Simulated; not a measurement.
# Hf32O63 (V_O): charge-transition level (+1/0) of V_O above the valence top against share of exact exchange, fitted and tested on a withheld row

System: Hf32O63 (V_O), 32 Hf and 63 O in the cell. Cell as run: a = 10.192, b = 10.355, c = 10.542 Å, angles 90.0, 99.6, 90.0°, 95 atoms. From the study “V_O in HfO2 (P2_1/c) against the share of exact exchange”.

Method: plane-wave PAW DFT; relaxations with PBEsol, then single points with PBEsol and PBE0 form with several shares of exact exchange, on supercells at fixed charge in a uniform background. Settings shared by all rows: PAW set soft 1. The atoms were held at the semilocal structure, so a distortion that exact exchange would bring is missing. Only the charges 0 and +1 were run, each from one start, so (+1/0) need not be a change between stable states. What this leaves open: sampling at the zone centre alone can move energies of charged and open-shell states by tenths of an eV or more in cells of this size; spin–orbit coupling, which can matter with heavy atoms, is left out; the structures are those of PBEsol; force components of up to 0.27 eV/Å remain in a run at the final settings.

One row a share; atoms held at the PBEsol structures; the zone centre alone.

Computed values, one withheld:

| share of exact exchange | charge-transition level (+1/0) of V_O above the valence top (eV) |
| --- | --- |
| 0.1 | 3.540 |
| 0.2 | ? |
| 0.25 | 4.459 |
| 0.3 | 4.771 |
| 0.4 | 5.405 |

Choose a law, fit it, and give the withheld charge-transition level (+1/0) of V_O above the valence top (share of exact exchange = 0.2).

**Law.** With the atoms held, the exchange term enters the Hamiltonian in proportion to its share α and the orbitals change little, so a charge-transition level of a localised state, formed from total energies and counted from the valence top, moves nearly on a straight line in α. In symbols, E = c0 + c1 α, with charge-transition level (+1/0) of V_O above the valence top in eV.

**Fit.** Least squares on 4 rows: the means are 0.2625 for α and 4.54375 for the value; the sums about the means are Sxx = 0.046875 and Sxy = 0.291113. So c1 = Sxy/Sxx = 6.2104 and c0 = 4.54375 − c1 × 0.2625 = 2.91352.

| share of exact exchange | α | computed | fit | computed − fit |
| --- | --- | --- | --- | --- |
| 0.1 | 0.1 | 3.540 | 3.5346 | 0.0054 |
| 0.25 | 0.25 | 4.459 | 4.4661 | -0.0071 |
| 0.3 | 0.3 | 4.771 | 4.7766 | -0.0056 |
| 0.4 | 0.4 | 5.405 | 5.3977 | 0.0073 |

The slope is 0.621 eV for each 0.1 of exact exchange.

**Prediction.** At share of exact exchange = 0.2, α = 0.2, so the law predicts 4.1556 eV. The computed value is 4.150 eV, 0.0056 below the prediction (0.1 % of it). The row lies between fitted rows, so this is an interpolation. The miss is about equal to the rms residual of the fit, 0.0064.

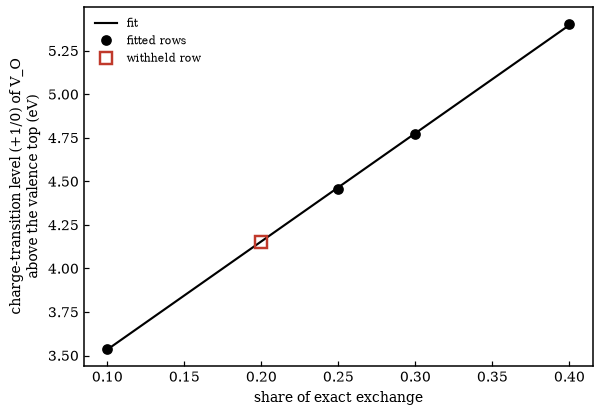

The rows, the fitted law and the withheld row.

Wall times in the study that this comes from, which may hold more runs than are used here, on shared hosts:

| run | level | formula | atoms | charge | k-mesh | cutoff | hardware | runs | wall time |
| --- | --- | --- | --- | --- | --- | --- | --- | --- | --- |
| SCF, from a saved state | PBE0-type hybrid | Hf32O63 | 95 | 0 | 1×1×1 | 420 eV | 1 × NVIDIA GB200 (shared by up to 2 runs) with 32 threads of Arm Neoverse V2 | 3 | 11 to 14 s each |
| SCF and fields at the nuclei, from a saved state | PBE0-type hybrid, spin-polarised | Hf32O63 | 95 | +1 | 1×1×1 | 420 eV | 1 × NVIDIA GB200 (shared by up to 2 runs) with 32 threads of Arm Neoverse V2 | 3 | 28 to 33 s each |
| SCF and bands | PBE0-type hybrid | HfO2 | 12 | 0 | 2×2×2 | 420 eV | 1 × NVIDIA GB200 (shared by up to 2 runs) with 32 threads of Arm Neoverse V2 | 3 | 2.6 to 3 min each |
| place-levels (post-processing) | PBE0-type hybrid | Hf32O63 | 95 | 0 | – | – | 32 threads of Arm Neoverse V2 | 1 | 0.16 s |

Each time is that of one step. Some steps read the files of earlier runs, which need not all be listed here.

[Hosts, paths, dates, database ids (printed as entryN), source tags and the programs' standing remarks are cut or masked in the printed files.]
